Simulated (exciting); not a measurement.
**Electron–core-hole interaction in the F K spectrum of NaF (Villiaumite)**

How far do the exchange and direct terms reshape the F K edge of NaF (Villiaumite)?

Program: exciting sodium. Level of theory: X-ray absorption, core-level Bethe-Salpeter equation, exchange and statically screened direct term, Tamm-Dancoff, all-electron LAPW+lo PBEsol. Results are calculated unless marked as measured.

## Step 1: Set-up

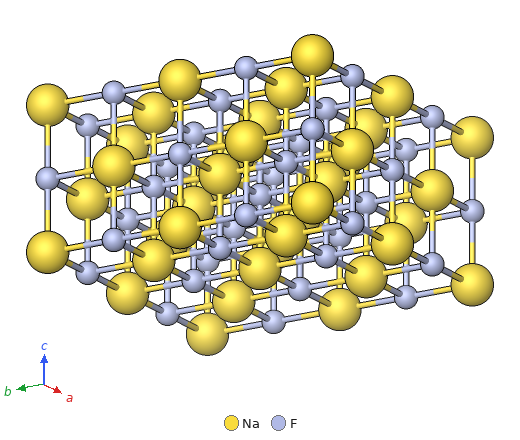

Start, viewed from a free direction; sodium yellow, fluorine light blue. 2×2×1 cells are drawn. This picture shows the conventional cell, with its axes. Some periodic images of atoms are drawn too.

Coordinates:

```
Na F
1.0
     0.00000    2.32000    2.32000
     2.32000    0.00000    2.32000
     2.32000    2.32000    0.00000
Na F
1 1
Direct
  0.00000 0.00000 0.00000
  0.50000 0.50000 0.50000
```

Differences between curves are given as r.m.s. difference over r.m.s. height.

## Step 2: The self-consistent potential

The species files are the program's own, with muffin-tin radii set in the input.

The input, input.xml:

```
<input>
  <title>NaF</title>
  <structure speciespath="." autormt="false" epslat="1.0e-5">
    <crystal>
      <basevect>0.0000000000 4.3841646083 4.3841646083</basevect>
      <basevect>4.3841646083 0.0000000000 4.3841646083</basevect>
      <basevect>4.3841646083 4.3841646083 0.0000000000</basevect>
    </crystal>
    <species speciesfile="Na.xml" rmt="2.240">
      <atom coord="0.0000000000 0.0000000000 0.0000000000"/>
    </species>
    <species speciesfile="F.xml" rmt="2.013">
      <atom coord="0.5000000000 0.5000000000 0.5000000000"/>
    </species>
  </structure>
  <groundstate do="fromscratch" xctype="GGA_PBE_SOL" ngridk="5 5 5" rgkmax="7" gmaxvr="14" nempty="8" swidth="0.001" maxscl="100" epsengy="1e-5"/>
</input>
```

The run is started by

```
OMP_NUM_THREADS=1 mpirun -n 4 exciting
```

Numbers of over 12 decimals in the logs are rounded to 6 here.

What it wrote:

```text
EXCITING SODIUM started
********************************************************************************
* Ground-state run starting from atomic densities                              *
********************************************************************************
+ Starting initialization                                                      +
[... lattice and species ...]
 Spin treatment                             :    spin-unpolarised
 Number of Bravais lattice symmetries       :      48
[...]
+ Self-consistent loop stopped                                                 +
 STATE.OUT is written
********************************************************************************
* Groundstate module stopped                                                   *
********************************************************************************
 Total time spent (seconds)                 :        10.33
- CAUTION! Warnings have been written in file WARNING.OUT !                    -
| EXCITING SODIUM stopped                                                      =
[key lines of the parts left out:]
Total energy                               :      -261.76597623
Fermi energy                               :         0.00525973
```

Run time: 12 s. Hardware: 4 MPI ranks of Arm Neoverse V1, shared host.

The warnings file holds hints only, no warning.

The mesh shows a gap of 6.16 eV. Core levels (Dirac, from the valence top):

```tsv
atom	level	energy (eV)
Na	1s1/2	-1021.0
F	1s1/2	-648.6
```

## Step 3: A richer basis for the empty states

Each species file gets more local orbitals, built from u and its energy derivative at 0.15 Ha and u at 0.9 Ha.

input.xml is that of step 2.

The input, SPECIES.xml, added lines:

```
<lo l="L">  <!-- L = 0, 1, 2 -->
  <wf matchingOrder="0" trialEnergy="0.1500" searchE="false"/>
  <wf matchingOrder="1" trialEnergy="0.1500" searchE="false"/>
  <wf matchingOrder="0" trialEnergy="0.9000" searchE="false"/>
</lo>
```

The run is started by

```
OMP_NUM_THREADS=1 mpirun -n 4 exciting
```

What it wrote:

```text
EXCITING SODIUM started
********************************************************************************
* Ground-state run starting from atomic densities                              *
********************************************************************************
+ Starting initialization                                                      +
[... lattice and species ...]
 Spin treatment                             :    spin-unpolarised
 Number of Bravais lattice symmetries       :      48
[...]
+ Self-consistent loop stopped                                                 +
 STATE.OUT is written
********************************************************************************
* Groundstate module stopped                                                   *
********************************************************************************
 Total time spent (seconds)                 :        10.88
- CAUTION! Warnings have been written in file WARNING.OUT !                    -
| EXCITING SODIUM stopped                                                      =
[key lines of the parts left out:]
Total energy                               :      -261.76658448
Fermi energy                               :         0.00593520
```

Elapsed: 12 s, on 4 MPI ranks.

Against the first ground state the total energy moves by -8 meV an atom and the gap by 0.00 eV.

## Step 4: Screening, kernels and BSE for F atom 2

The absorber has 6 Na at 2.32 Å (octahedral, site symmetry m-3m).

Edit input.xml of step 3 so:

```diff
@@ -15,3 +15,20 @@
   </structure>
-  <groundstate do="fromscratch" xctype="GGA_PBE_SOL" ngridk="5 5 5" rgkmax="7" gmaxvr="14" nempty="8" swidth="0.001" maxscl="100" epsengy="1e-5"/>
+  <groundstate do="skip" xctype="GGA_PBE_SOL" ngridk="5 5 5" rgkmax="7" gmaxvr="14" nempty="8" swidth="0.001" maxscl="100" epsengy="1e-5"/>
+  <xs xstype="BSE" ngridk="6 6 6" ngridq="6 6 6" vkloff="0.097 0.273 0.493" rgkmax="7" nempty="16" gqmax="3" lmaxapwwf="5" lmaxemat="2" broad="0.01654" tevout="true">
+    <energywindow intv="23.618 25.235" points="439"/>
+    <screening screentype="full" nempty="31"/>
+    <BSE xas="true" xasspecies="2" xasatom="1" xasedge="K" bsetype="singlet" nstlxas="1 12"/>
+    <qpointset>
+      <qpoint>0 0 0</qpoint>
+    </qpointset>
+    <plan>
+      <doonly task="xsgeneigvec"/>
+      <doonly task="writepmatxs"/>
+      <doonly task="scrgeneigvec"/>
+      <doonly task="scrwritepmat"/>
+      <doonly task="screen"/>
+      <doonly task="scrcoulint"/>
+      <doonly task="exccoulint"/>
+    </plan>
+  </xs>
 </input>
```

The input, input.xml for the last start (plan only):

```
  <plan>
    <doonly task="bse"/>
  </plan>
```

The run is started by

```
OMP_NUM_THREADS=1 mpirun -n 4 exciting
OMP_NUM_THREADS=4 exciting
```

What it wrote:

```text
| EXCITING SODIUM started for task xsgeneigvec ( 301)                          =
One-shot GS runs for BSE calculations
One-shot GS runs for k+qmt/2 grids
Info(xsgeneigvec): Generating eigenvectors for Q-point      1
Info(xsgeneigvec): Generation of eigenvectors finished
| EXCITING SODIUM started for task writepmatxs ( 320)                          =
Info(writepmatxs): Momentum matrix elements finished
| EXCITING SODIUM started for task scrgeneigvec ( 401)                         =
One-shot GS runs for BSE calculations
One-shot GS runs for k+qmt/2 grids
[...]
Info(setup_bse_block): Setting up RR part of hamiltonian
Info(setup_bse_block): Singlet spin state
Info(bse): Diagonalizing RR Hamiltonian (TDA)
Info(bse): Invoking Lapack routine ZHEEVR
      5184 eigen solutions found in the interval:
         i1=       1 i2=    5184
Info(bse): Writing excition energies and oscillator strengths to text file.
Info(makespectrum_dist): Making spectrum using formula for coupling with time reversed AR basis.
Info(makespectrum_dist): Using formalism for vanishing momentum transfer.
Info(writederived): Writing quantities derived from the macroscopic dielectric function.
Info(bselauncher): Spectrum finished for iqmt=  1
Info(bselauncher): All done for BSE type singlet
```

The job ended after 8.6 min (4 MPI ranks).

Wall time by task: xsgeneigvec 2.8 s, writepmatxs 6.2 s, scrgeneigvec 2.5 s, scrwritepmat 1.6 s, screen 47 s, scrcoulint 4.1 min, exccoulint 2.5 min, bse 64 s.

The F K spectrum of F atom 2 (energy from the Kohn–Sham onset, core level to the lowest empty state found on the meshes used, 654.69 eV; the ground-state mesh sets it, and the shifted mesh has its lowest transition 0.19 eV above it; Im ε scaled to the maximum of the singlet run; cut below the end of the band set):

```tsv
E (eV)	Im ε
-5.0	0.02
-4.0	0.03
-3.0	0.06
-2.0	0.13
-1.0	0.56
0.0	0.97
1.0	0.82
2.0	0.67
3.0	0.54
4.0	0.39
5.0	0.21
6.0	0.14
7.0	0.18
8.0	0.21
9.0	0.25
10.0	0.40
11.0	0.35
12.0	0.20
13.0	0.15
14.0	0.17
15.0	0.17
16.0	0.19
17.0	0.30
18.0	0.35
19.0	0.27
20.0	0.19
21.0	0.14
22.0	0.10
23.0	0.10
```

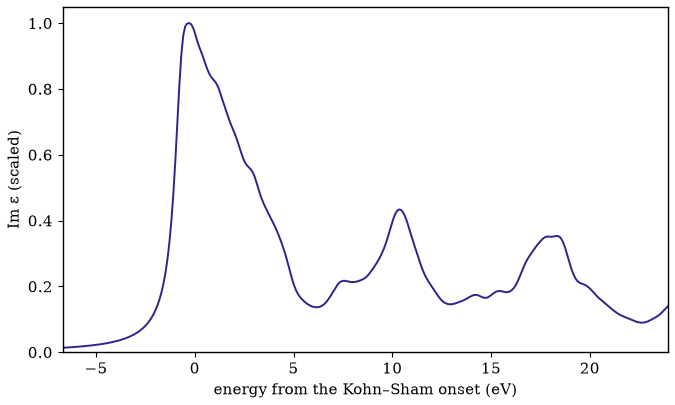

The F K edge of F atom 2.

Maxima (height): -0.3 eV (1.00), 10.3 eV (0.43) and 18.4 eV (0.35).

The Hamiltonian has 5184 rows. The lowest groups of eigenvalues and the brightest ones, on the scale above (the program counts from the shifted mesh's onset, 0.19 eV higher). Core spinors bring spin-forbidden partners, so dark means forbidden by spin or by symmetry, and the shifted mesh splits states that symmetry would keep together:

```tsv
energy (eV)	states within 10 meV	relative strength
-2.171	2	dark
-0.800	2	0.39
-0.675	2	0.77
-0.630	1	dark
-0.620	1	1.00
-0.492	2	0.50
-0.266	2	0.46
-0.087	2	0.76
0.380	1	0.39
```

## Step 5: Independent particles

Edit input.xml of step 4 so:

```diff
@@ -19,3 +19,3 @@
     <screening screentype="full" nempty="31"/>
-    <BSE xas="true" xasspecies="2" xasatom="1" xasedge="K" bsetype="singlet" nstlxas="1 12"/>
+    <BSE xas="true" xasspecies="2" xasatom="1" xasedge="K" bsetype="IP" nstlxas="1 12"/>
     <qpointset>
@@ -24,9 +24,3 @@
     <plan>
-      <doonly task="xsgeneigvec"/>
-      <doonly task="writepmatxs"/>
-      <doonly task="scrgeneigvec"/>
-      <doonly task="scrwritepmat"/>
-      <doonly task="screen"/>
-      <doonly task="scrcoulint"/>
-      <doonly task="exccoulint"/>
+      <doonly task="bse"/>
     </plan>
```

The run is started by

```
OMP_NUM_THREADS=4 exciting
```

What it wrote:

```text
| EXCITING SODIUM started for task bse ( 445)                                  =
Info(bselauncher): Init time:    0.355821
Info(bselauncher): Setting up and diagonalizing BSE Hamiltonian.
Info(bselauncher): Using momentum transfer vectors from list :   1 to  1
Info(bselauncher): Distributing qmt-points over   1 processes.
Info(bselauncher): BSE type: IP
Info(bselauncher): Momentum transfer list index: iqmt=  1
Info(bselauncher): Momentum transfer: vqmtl=   0.000   0.000   0.000
Info(bse): Inspecting occupations...
Info(setranges_modxs): Number of non-reduced k-points:      216
[...]
highest unoccupied state:  20
  Opening gap with a scissor of:      0.000/H      0.000/eV
Info(select_transitions): Number of participating transitions:    5184
Info(bse): Selecting transitions...
Info(bse):bsegap (eV):   654.880151
Info(bse): IP requested, nothing much to do
Info(bse): Writing excition energies and oscillator strengths to text file.
Info(makespectrum_dist): Making spectrum using formula for coupling with time reversed AR basis.
Info(makespectrum_dist): Using formalism for vanishing momentum transfer.
Info(writederived): Writing quantities derived from the macroscopic dielectric function.
Info(bselauncher): Spectrum finished for iqmt=  1
Info(bselauncher): All done for BSE type IP
```

Run time: 1.5 s. Hardware: 4 threads.

Maxima (height): 6.7 eV (0.88), 13.3 eV (0.54), 16.8 eV (0.26) and 22.2 eV (0.60). The spectrum differs from the singlet run by 97 % r.m.s. Moving the earlier curve by +5.3 eV leaves 51 %. The highest maximum lies at 6.7 eV (0.88), against -0.3 eV (1.00).

## Step 6: Exchange alone

Edit input.xml of step 5 so:

```diff
@@ -19,3 +19,3 @@
     <screening screentype="full" nempty="31"/>
-    <BSE xas="true" xasspecies="2" xasatom="1" xasedge="K" bsetype="IP" nstlxas="1 12"/>
+    <BSE xas="true" xasspecies="2" xasatom="1" xasedge="K" bsetype="RPA" nstlxas="1 12"/>
     <qpointset>
```

The run is started by

```
OMP_NUM_THREADS=4 exciting
```

What it wrote:

```text
| EXCITING SODIUM started for task bse ( 445)                                  =
Info(bselauncher): Init time:    0.352764
Info(bselauncher): Setting up and diagonalizing BSE Hamiltonian.
Info(bselauncher): Using momentum transfer vectors from list :   1 to  1
Info(bselauncher): Distributing qmt-points over   1 processes.
Info(bselauncher): BSE type: RPA
Info(bselauncher): Momentum transfer list index: iqmt=  1
Info(bselauncher): Momentum transfer: vqmtl=   0.000   0.000   0.000
Info(bse): Inspecting occupations...
Info(setranges_modxs): Number of non-reduced k-points:      216
[...]
Info(setup_bse_block): Setting up RR part of hamiltonian
Info(setup_bse_block): Using RPA approximation
Info(bse): Diagonalizing RR Hamiltonian (TDA)
Info(bse): Invoking Lapack routine ZHEEVR
      5184 eigen solutions found in the interval:
         i1=       1 i2=    5184
Info(bse): Writing excition energies and oscillator strengths to text file.
Info(makespectrum_dist): Making spectrum using formula for coupling with time reversed AR basis.
Info(makespectrum_dist): Using formalism for vanishing momentum transfer.
Info(writederived): Writing quantities derived from the macroscopic dielectric function.
Info(bselauncher): Spectrum finished for iqmt=  1
Info(bselauncher): All done for BSE type RPA
```

Wall time 63 s (4 threads).

Maxima (height): 6.7 eV (0.88), 13.3 eV (0.54), 16.8 eV (0.26) and 22.2 eV (0.60). The spectrum differs from the independent-particle run by 2 % r.m.s.

## Step 7: Broadening

Changed against the first singlet run: half width (eV) from 0.45 to 1.35.

Edit input.xml of step 6 so:

```diff
@@ -16,6 +16,6 @@
   <groundstate do="skip" xctype="GGA_PBE_SOL" ngridk="5 5 5" rgkmax="7" gmaxvr="14" nempty="8" swidth="0.001" maxscl="100" epsengy="1e-5"/>
-  <xs xstype="BSE" ngridk="6 6 6" ngridq="6 6 6" vkloff="0.097 0.273 0.493" rgkmax="7" nempty="16" gqmax="3" lmaxapwwf="5" lmaxemat="2" broad="0.01654" tevout="true">
+  <xs xstype="BSE" ngridk="6 6 6" ngridq="6 6 6" vkloff="0.097 0.273 0.493" rgkmax="7" nempty="16" gqmax="3" lmaxapwwf="5" lmaxemat="2" broad="0.04961" tevout="true">
     <energywindow intv="23.618 25.235" points="439"/>
     <screening screentype="full" nempty="31"/>
-    <BSE xas="true" xasspecies="2" xasatom="1" xasedge="K" bsetype="RPA" nstlxas="1 12"/>
+    <BSE xas="true" xasspecies="2" xasatom="1" xasedge="K" bsetype="singlet" nstlxas="1 12"/>
     <qpointset>
```

The run is started by

```
OMP_NUM_THREADS=4 exciting
```

What it wrote:

```text
| EXCITING SODIUM started for task bse ( 445)                                  =
Info(bselauncher): Init time:    0.355157
Info(bselauncher): Setting up and diagonalizing BSE Hamiltonian.
Info(bselauncher): Using momentum transfer vectors from list :   1 to  1
Info(bselauncher): Distributing qmt-points over   1 processes.
Info(bselauncher): BSE type: singlet
Info(bselauncher): Momentum transfer list index: iqmt=  1
Info(bselauncher): Momentum transfer: vqmtl=   0.000   0.000   0.000
Info(bse): Inspecting occupations...
[...]
Info(setup_bse_block): Setting up RR part of hamiltonian
Info(setup_bse_block): Singlet spin state
Info(bse): Diagonalizing RR Hamiltonian (TDA)
Info(bse): Invoking Lapack routine ZHEEVR
      5184 eigen solutions found in the interval:
         i1=       1 i2=    5184
Info(bse): Writing excition energies and oscillator strengths to text file.
Info(makespectrum_dist): Making spectrum using formula for coupling with time reversed AR basis.
Info(makespectrum_dist): Using formalism for vanishing momentum transfer.
Info(writederived): Writing quantities derived from the macroscopic dielectric function.
Info(bselauncher): Spectrum finished for iqmt=  1
Info(bselauncher): All done for BSE type singlet
```

Run time: 72 s. Hardware: 4 threads.

Against the singlet run the r.m.s. difference is 26 %. The highest maximum lies at 0.4 eV (0.66), against -0.3 eV (1.00). Only the width of each line changes; the area stays. A table step wider than the lines misses their tops.

```tsv
E (eV)	first run	this run
-10.0	0.01	0.02
-9.0	0.01	0.02
-8.0	0.01	0.03
-7.0	0.01	0.04
-6.0	0.02	0.05
-5.0	0.02	0.06
-4.0	0.03	0.09
-3.0	0.06	0.14
-2.0	0.13	0.26
-1.0	0.56	0.48
0.0	0.97	0.65
1.0	0.82	0.64
2.0	0.67	0.57
3.0	0.54	0.47
4.0	0.39	0.37
5.0	0.21	0.27
6.0	0.14	0.22
7.0	0.18	0.22
8.0	0.21	0.23
9.0	0.25	0.26
10.0	0.40	0.30
11.0	0.35	0.28
12.0	0.20	0.22
13.0	0.15	0.19
14.0	0.17	0.18
15.0	0.17	0.19
16.0	0.19	0.21
17.0	0.30	0.25
18.0	0.35	0.27
19.0	0.27	0.24
20.0	0.19	0.19
21.0	0.14	0.15
22.0	0.10	0.12
23.0	0.10	0.11
```

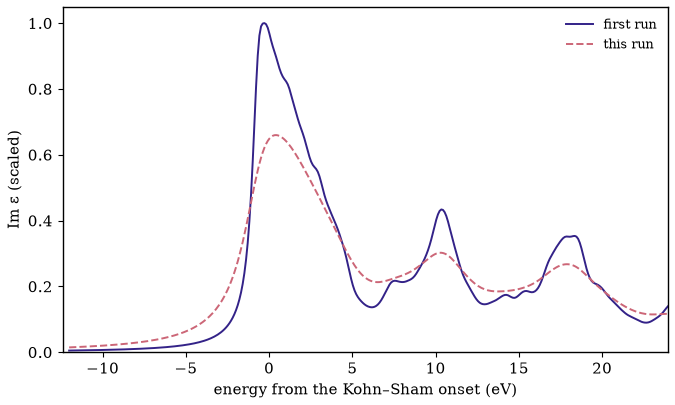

This run beside the first singlet run.

## Step 8: Local-field cutoff

Changed against the first singlet run: cutoff of the kernels (bohr⁻¹) from 3 to 1.5.

Edit input.xml of step 7 so:

```diff
@@ -16,3 +16,3 @@
   <groundstate do="skip" xctype="GGA_PBE_SOL" ngridk="5 5 5" rgkmax="7" gmaxvr="14" nempty="8" swidth="0.001" maxscl="100" epsengy="1e-5"/>
-  <xs xstype="BSE" ngridk="6 6 6" ngridq="6 6 6" vkloff="0.097 0.273 0.493" rgkmax="7" nempty="16" gqmax="3" lmaxapwwf="5" lmaxemat="2" broad="0.04961" tevout="true">
+  <xs xstype="BSE" ngridk="6 6 6" ngridq="6 6 6" vkloff="0.097 0.273 0.493" rgkmax="7" nempty="16" gqmax="1.5" lmaxapwwf="5" lmaxemat="2" broad="0.01654" tevout="true">
     <energywindow intv="23.618 25.235" points="439"/>
@@ -24,3 +24,6 @@
     <plan>
-      <doonly task="bse"/>
+      <doonly task="xsgeneigvec"/>
+      <doonly task="screen"/>
+      <doonly task="scrcoulint"/>
+      <doonly task="exccoulint"/>
     </plan>
```

The input, input.xml for the last start (plan only):

```
  <plan>
    <doonly task="bse"/>
  </plan>
```

The run is started by

```
OMP_NUM_THREADS=1 mpirun -n 4 exciting
OMP_NUM_THREADS=4 exciting
```

What it wrote:

```text
| EXCITING SODIUM started for task xsgeneigvec ( 301)                          =
One-shot GS runs for BSE calculations
One-shot GS runs for k+qmt/2 grids
Info(xsgeneigvec): Generating eigenvectors for Q-point      1
Info(xsgeneigvec): Generation of eigenvectors finished
| EXCITING SODIUM started for task screen ( 430)                               =
Info(screenlauncher): Calculating screening for unshifted q-grid.
Info(screenlauncher): Number of q points:      16
Info(screenlauncher): lowest (partially)  unoccupied state:      9
[...]
Info(setup_bse_block): Setting up RR part of hamiltonian
Info(setup_bse_block): Singlet spin state
Info(bse): Diagonalizing RR Hamiltonian (TDA)
Info(bse): Invoking Lapack routine ZHEEVR
      5184 eigen solutions found in the interval:
         i1=       1 i2=    5184
Info(bse): Writing excition energies and oscillator strengths to text file.
Info(makespectrum_dist): Making spectrum using formula for coupling with time reversed AR basis.
Info(makespectrum_dist): Using formalism for vanishing momentum transfer.
Info(writederived): Writing quantities derived from the macroscopic dielectric function.
Info(bselauncher): Spectrum finished for iqmt=  1
Info(bselauncher): All done for BSE type singlet
```

Elapsed: 4.6 min, on 4 MPI ranks.

These settings are cheaper. The spectrum differs from the singlet run by 8 % r.m.s. The highest maximum lies at -0.1 eV (0.93), against -0.3 eV (1.00). The kernels miss the short-range part of the Coulomb interaction, its components above their cutoff.

```tsv
E (eV)	first run	this run
-5.0	0.02	0.02
-4.0	0.03	0.03
-3.0	0.06	0.05
-2.0	0.13	0.11
-1.0	0.56	0.45
0.0	0.97	0.92
1.0	0.82	0.85
2.0	0.67	0.72
3.0	0.54	0.59
4.0	0.39	0.43
5.0	0.21	0.22
6.0	0.14	0.14
7.0	0.18	0.19
8.0	0.21	0.22
9.0	0.25	0.26
10.0	0.40	0.40
11.0	0.35	0.35
12.0	0.20	0.20
13.0	0.15	0.15
14.0	0.17	0.17
15.0	0.17	0.18
16.0	0.19	0.20
17.0	0.30	0.31
18.0	0.35	0.34
19.0	0.27	0.25
20.0	0.19	0.18
21.0	0.14	0.13
22.0	0.10	0.10
23.0	0.10	0.09
```

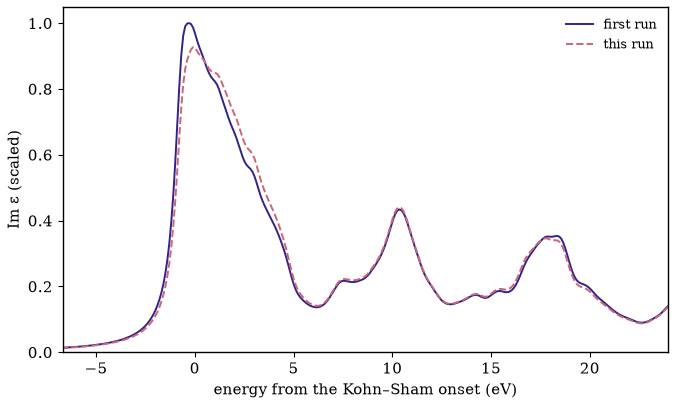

This run beside the first singlet run.

(Continued in part 2 of 2.)

[Banner, clock and machine lines of the logs are left out without a mark of their own.]

[Logs are printed without paths, hosts, clocks, repeated set-up lines and the standing remarks that a program may print on its own settings, such as how far it seeks lower states.]

[Hosts, paths, dates, database ids (printed as entryN), source tags and the programs' standing remarks are cut or masked in the printed files.]
